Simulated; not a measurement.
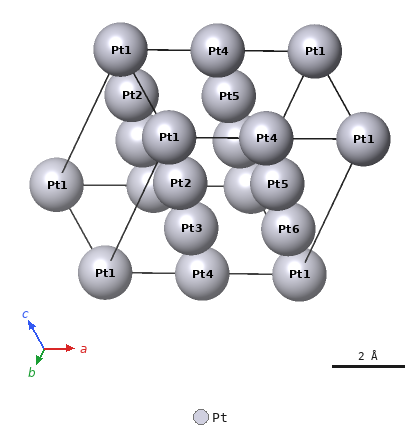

*The structure (spheres-only view of the cell of the calculation, seen at an oblique angle; atoms are numbered from 1 in the order of the input).*

# Single-point calculation, with input and output: Pt

System: Pt (6 atoms in the cell).
Method: DFT PBE+D3(BJ), scalar-relativistic, plane waves, PAW, no spin polarisation.

The structure derives from an entry of the Crystallography Open Database. It belongs to a series of runs on one base structure; here: band edges of the strained film's bulk. Figures and captions count atoms from 1; the log counts them from 0 in places.

Input file:
```yaml
crystal:
  lattice:
    - [5.4684361996, -1.448e-07, 0.000704345]
    - [-2.7342183088, 7.8930072508, 0.002892372]
    - [-1.3668451394, -1.3146590123, 2.0556411387]
  atoms:
    - { symbol: Pt, position: [0.0, 0.0, 0.0] }
    - { symbol: Pt, position: [0.1666666667, 0.3333333333, 0.0] }
    - { symbol: Pt, position: [0.3333333333, 0.6666666667, 0.0] }
    - { symbol: Pt, position: [0.5, 0.0, 0.0] }
    - { symbol: Pt, position: [0.6666666667, 0.3333333333, 0.0] }
    - { symbol: Pt, position: [0.8333333333, 0.6666666667, 0.0] }
basis:
  ecutwfc: 420
kpoints:
  mp_grid: { grid: [7, 5, 17] }
hamiltonian:
  xc: pbe
  dispersion: d3bj
scf:
  occupations: { method: gaussian, width: 0.1 }
output:
  forces: true
  stress: true
  eigenvalues: true
```

Run on 8 threads of Intel Xeon @ 2.50GHz (Skylake/Cascade Lake), 189 GiB of memory available, shared host.

Command:
```bash
dft run input.yaml --threads 8 --pin off --max-ram 20480MiB --backend cpu --events-out ev --progress --plain --runs-dir out
```

Output:
```
Engine: dft, x86_64-unknown-linux-gnu
Pseudopotentials: kind: paw
Pseudopotential: Pt, paw, valence charge 18, recommended cutoff 420 eV (normal), Pt.paw
Functional definition: PBE
  parameter kappa = 0.804
  parameter beta = 0.06672455060314922
  exchange = pbe_x(kappa = kappa, mu = beta*pi^2/3)
  correlation = pbe_c(beta = beta)
Crystal: 6 atoms, lattice volume = 88.757 Å³
Basis set: ecut = 420 eV, 1731 PW (Γ), exchange–correlation on 80×120×40 points (8 copies of the dense FFT grid, shifted against one another)
Bands: 65, of which v1, the nominal top of the filled ones, is band 54 counted from 1 (53 counted from 0)
Symmetry: 12 space group operations
Space group: P-1 (ITA 2), of the structure as read, at distance tolerance 4.5e-5 Å
k-points: 298 of 595
Non-local potential: Pt, projectors of the file, l = 0: 3, l = 1: 2, l = 2: 2, l = 3: 1
PAW form: soft (Blöchl's): semilocal exchange-correlation on the pseudo side does not see the compensation charge
PAW one-centre angular grid: Pt, 590 points (default); XC on 64 Gauss nodes
Initial density: superposition of atomic densities (neutral atoms: chi_scale 0, normalization atom), corrected by the library's trained network
Initial wavefunctions: pseudopotential atomic-orbital guess
Functional: x = pbe(κ = 0.804, μ = 0.2195149727645171), c = pbe(β = 0.06672455060314922)
SCF iter   1: F=—  HF=-75142.407282 eV  |F-HF|=—  |Δ(HF+E_count)|=         —  Δρ=3.60e-3  dr2=2.42e-3  ethr=1.77e-3  ⟨swp⟩=5.2  Hψ=64190  notcnv=0  defer=389
preconditioner: auto → Kerker (q_TF=auto, 2.819 Å⁻¹)  [metal: Δε(μ)=0.001 eV  Ē_g=8.974 eV  σ=0.100 eV  W_gap=0.00  n_scr=32 (ndim 8)  ℏωp=30.5 eV  f_vac=0.000  D(μ)=10.31/eV (n_scr^D=136)]
SCF iter   2: F=—  HF=-75142.412441 eV  |F-HF|=—  |Δ(HF+E_count)|=   5.16e-3  Δρ=1.93e-3  dr2=6.64e-4  ethr=2.24e-6  ⟨swp⟩=3.4  Hψ=41550  notcnv=0  defer=408
SCF iter   3: F=—  HF=-75142.413532 eV  |F-HF|=—  |Δ(HF+E_count)|=   1.09e-3  Δρ=2.08e-4  dr2=1.07e-5  ethr=6.15e-7  ⟨swp⟩=2.0  Hψ=26330  notcnv=0  defer=408
SCF iter   4: F=—  HF=-75142.413506 eV  |F-HF|=—  |Δ(HF+E_count)|=   2.56e-5  Δρ=3.45e-5  dr2=5.91e-7  ethr=9.94e-9  ⟨swp⟩=2.1  Hψ=27060  notcnv=0  defer=408
iter 5 did not close the SCF: its close was put off for the readings that it lacked (scf_convergence_deferred on its scf_iter line)
SCF iter   5: F=-75142.413507 eV  HF=-75142.413507 eV  |F-HF|=4.06e-9  |Δ(HF+E_count)|=   1.65e-7  Δρ=8.23e-6  dr2=4.72e-8  ethr=5.47e-10  ⟨swp⟩=2.0  Hψ=26326  notcnv=0  defer=408
SCF iter   6: F=-75142.413507 eV  HF=-75142.413507 eV  |F-HF|=2.18e-10  |Δ(HF+E_count)|=   1.31e-9  Δρ=2.19e-6  dr2=3.01e-9  ethr=4.37e-11  ⟨swp⟩=6.2  Hψ=65700  notcnv=0
SCF 1 converged in 6 iterations: F = -75142.413507 eV  dr2 = 3.01e-9
  greatest PAW one-centre occupation: 1.000 electrons in one spin orbital (limit 2), on the Pt atom at site 5 (counted from 0), in its partial waves of l = 0
SCF converged after 6 iterations
Free energy (F): -75142.413507 eV
Harris-Foulkes:  -75142.413507 eV  (|F-HF|=2.18e-10)
Internal energy: -75142.361910 eV  (E = F + TS)
E sigma→0 (E₀):  -75142.387708 eV
Entropy (-TS):   -0.051597 eV (-8.599 meV/atom)
Fermi energy:    23.973759 eV
--- Per-component energies (eV) ---
  E_band       = -714.521843
  E_kinetic    = 3836.478580
  E_local      = -8626.906264  (includes V_loc(G=0)·N_el)
  E_nonlocal   = 1199.199072
  E_hartree    = 3215.849451
  E_xc         = -1575.064018
  E_vxc        = -1823.023836  (∫ρ·V_xc dr)
  E_paw        = -56724.805109  (= ΣΔE_a)
  E_vpaw       = -1731.969548  (= ΣTr[D̂ρ^β])
  E_aug_tail   = 0.001207  (compensation charges beyond the density's cutoff)
  E_ewald      = -16462.343539
  E_disp       = -4.771291  (pairwise vdW)
  E_smearing   = -0.051597  (= −TS)
  E_closure    = 0.000000  (closes the sum)
  Σ components = -75142.413507   (vs F -75142.413507, Δ=0.00e0)
--- Forces (eV/Å), atoms counted from 1 ---
  atom   1  Pt     0.00000000     0.00000000     0.00000000
  atom   2  Pt     0.00000000    -0.00000000     0.00000000
  atom   3  Pt     0.00000000     0.00000000     0.00000000
  atom   4  Pt     0.00000000     0.00000000    -0.00000000
  atom   5  Pt     0.00000000     0.00000000     0.00000000
  atom   6  Pt    -0.00000000    -0.00000000    -0.00000000
  max |Σ_I F_I| component: 5.92e-27 eV/Å
--- Stress (GPa, compression-positive) ---
        5.249598      -0.032178       0.012609
       -0.032178      20.620049       0.044202
        0.012609       0.044202      -0.031073
  P = ⅓ Tr σ = 8.6129 GPa (86.129 kbar)
--- Band table (eV; the first three rows and the last of 298) ---
  k-point 0: bands = ["-74.5614", "-74.5290", "-74.5290", "-74.5223", "-74.5223", "-74.5046", "-29.0756", "-28.9811", "-28.9811", "-28.9690", "-28.9690", "-28.7962", "-28.7074", "-28.7004", "-28.7004", "-28.6567", "-28.6567", "-28.6342", "-28.6342", "-28.5587", "-28.5587", "-28.5523", "-28.5438", "-28.5299", "13.5626", "16.4060", "16.4060", "16.7274", "17.2132", "17.2751", "17.2751", "19.3914", "19.5064", "19.5064", "20.0320", "20.0320", "20.2151", "20.3541", "20.3541", "20.5508", "20.5508", "20.7210", "20.7210", "20.7257", "20.9518", "20.9518", "21.7073", "22.8990", "22.9939", "22.9939", "23.1857", "23.1857", "23.8912", "24.0614", "24.0933", "24.0933", "25.0042", "26.3148", "26.5446", "26.5446", "30.2864", "30.2864", "33.9153", "34.7691", "34.8786"]
  k-point 1: bands = ["-74.5601", "-74.5317", "-74.5256", "-74.5223", "-74.5223", "-74.5046", "-29.0697", "-29.0109", "-28.9832", "-28.9463", "-28.9429", "-28.8023", "-28.7101", "-28.7076", "-28.6982", "-28.6735", "-28.6547", "-28.6445", "-28.6286", "-28.5720", "-28.5679", "-28.5485", "-28.5481", "-28.5351", "13.7327", "16.3388", "16.6055", "16.8432", "17.1520", "17.3344", "17.5351", "19.2347", "19.2980", "19.8043", "19.8169", "19.8320", "19.8403", "20.1744", "20.3149", "20.3237", "20.5646", "20.7023", "20.8172", "21.1495", "21.1495", "21.4107", "21.5734", "22.4168", "22.9367", "23.2533", "23.2680", "23.4835", "23.6387", "23.6565", "23.9207", "23.9950", "24.9976", "26.3497", "26.7463", "27.2067", "29.6485", "31.4931", "33.3659", "33.5748", "35.1786"]
  k-point 2: bands = ["-74.5563", "-74.5334", "-74.5223", "-74.5223", "-74.5220", "-74.5046", "-29.0536", "-29.0277", "-28.9817", "-28.9186", "-28.9152", "-28.8189", "-28.7302", "-28.7082", "-28.6991", "-28.6914", "-28.6815", "-28.6451", "-28.6314", "-28.6127", "-28.5861", "-28.5617", "-28.5500", "-28.5415", "14.2273", "16.3560", "16.9405", "17.1632", "17.1645", "17.6950", "17.9252", "18.8481", "19.0400", "19.3307", "19.4010", "19.5100", "19.7607", "20.2221", "20.3484", "20.6103", "20.7379", "21.0081", "21.0614", "21.0874", "21.1078", "21.2169", "21.8401", "21.9536", "22.0824", "23.0430", "23.0457", "23.3944", "23.4182", "23.7978", "24.0107", "24.8991", "24.9884", "26.2720", "26.7237", "28.7473", "29.7107", "32.2746", "32.7674", "33.0272", "34.6677"]
  k-point 297: bands = ["-74.5510", "-74.5351", "-74.5257", "-74.5250", "-74.5200", "-74.5097", "-29.0572", "-28.9840", "-28.9393", "-28.9049", "-28.8147", "-28.7301", "-28.7288", "-28.7182", "-28.7091", "-28.6818", "-28.6742", "-28.6697", "-28.6375", "-28.6309", "-28.6292", "-28.6086", "-28.5840", "-28.5525", "14.8381", "16.5736", "17.1850", "17.4484", "17.5965", "17.6255", "17.9274", "18.9069", "19.1555", "19.3268", "19.5755", "19.5839", "19.7986", "19.8088", "19.8882", "20.2152", "20.4576", "20.7197", "21.0520", "21.1275", "21.2674", "21.2928", "21.3323", "22.1931", "22.3056", "22.4498", "22.6311", "22.7620", "22.8123", "22.8952", "23.5502", "23.9023", "23.9476", "25.4808", "25.7629", "27.3002", "33.2278", "33.4044", "34.3033", "36.6540", "36.6978"]
```

Summary:

| quantity | value |
| --- | --- |
| outcome | converged |
| space group (tolerance 0.01 Å) | Immm (71) |
| electrons treated | 108 |
| free energy | −75142.4135 eV |
| Fermi energy | 23.974 eV |
| gap on the k-point mesh | none (metallic) |
| pressure | 8.61 GPa |
| largest force (length of the vector) | under 0.001 eV/Å |
| wall time | 18 s (CPU time 2.1 min) |
| peak memory | 1.4 GiB |

Notes:

Spin–orbit coupling is left out, which matters for Pt.
